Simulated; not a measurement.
# How AlAs expands on heating

AlAs in the cubic space group F4̄3m, with a = 5.636 Å. Computed with LDA phonons from Quantum ESPRESSO in the quasi-harmonic approximation.

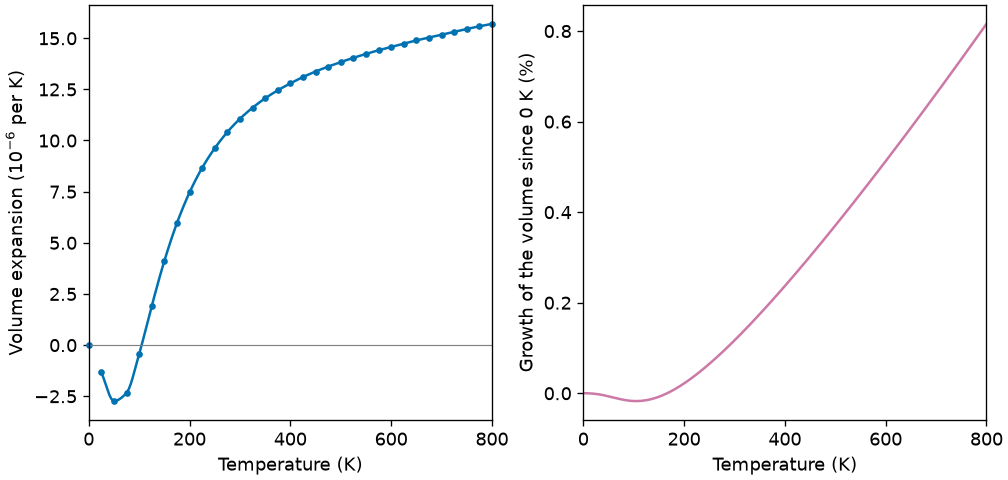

At 300 K the volume grows by 11.1 × 10⁻⁶ per kelvin, which is 3.7 × 10⁻⁶ for a length. Below about 100 K the coefficient is negative: there the crystal contracts as it warms. From 0 to 800 K the volume grows by 0.82 % in all. These are quasi-harmonic values: phonons at several volumes, no other anharmonic effects.

Wall times in the study that this comes from, which may hold more runs than are used here (LDA, AlAs, cutoff 40 Ry), on shared hosts:

| program | run | atoms | k-mesh | supercell | hardware | runs | wall time |
| --- | --- | --- | --- | --- | --- | --- | --- |
| Quantum ESPRESSO's pw.x | SCF | 2 | 6×6×6 | – | 4 MPI ranks of Arm Neoverse V2 | 1 | 1.6 s |
| Quantum ESPRESSO's pw.x | cell relaxation | 2 | 8×8×8 | – | 4 MPI ranks of Arm Neoverse V2 | 1 | 7.9 s |
| Quantum ESPRESSO's pw.x | SCF | 2 | 8×8×8 | – | 4 MPI ranks of Arm Neoverse V2 | 6 | 2.3 to 2.7 s each |
| Quantum ESPRESSO's ph.x | phonons by linear response | 2 | 8×8×8 | – | 4 MPI ranks of Arm Neoverse V2 | 6 | 21 to 24 s each |
| Quantum ESPRESSO's pw.x | SCF | 54 in the unit cell | 2×2×2 | 3×3×3 | 2 MPI ranks of Arm Neoverse V2 | 7 | 20 to 24 min each |

Each time is that of one step. Some steps read the files of earlier runs, which need not all be listed here.

[This study's Quantum ESPRESSO runs used version 7.5.]
